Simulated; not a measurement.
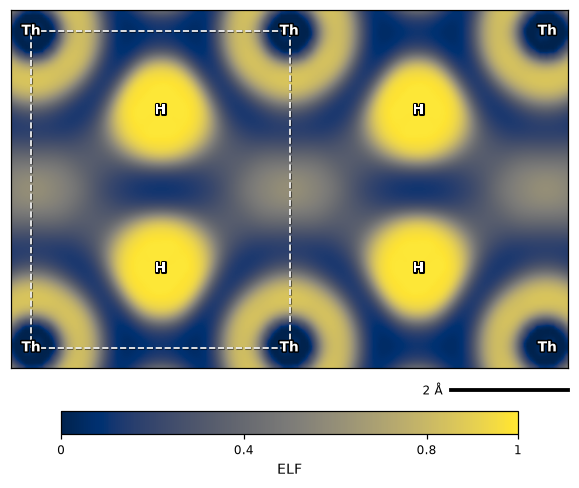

Figure 1: ThH2. Electron localisation function on the (010) plane of the conventional cell.

Space group I4/mmm; computed pressure about −16 GPa in this cell.

Level of theory: Kohn-Sham DFT of a periodic cell, PBE0, built-in PAW.

```
Th H
1.0
     4.41659    0.00000    0.00000
     0.00000    4.41659    0.00000
     0.00000    0.00000    5.41840
Th H
2 4
Cartesian
  0.0000 0.0000 0.0000
  2.2083 2.2083 2.7092
  2.2083 0.0000 1.3546
  0.0000 2.2083 4.0638
  0.0000 2.2083 1.3546
  2.2083 0.0000 4.0638
```

What does the map show?

Atoms in the plane: Th and H.
Th–H (2.59 Å): the ELF climbs to about 1 towards the hydrogen (an ionic contact to a hydride ion).
The features right at Th lie inside the PAW spheres, where the map follows smoothed inner orbitals and isn't to be read closely.

Time and hardware: the run behind this (3 atoms in its input) took 27 s of wall time on 2 threads of Arm Neoverse V1, with a peak memory of 0.93 GiB. The host was shared, and the program was a development build.
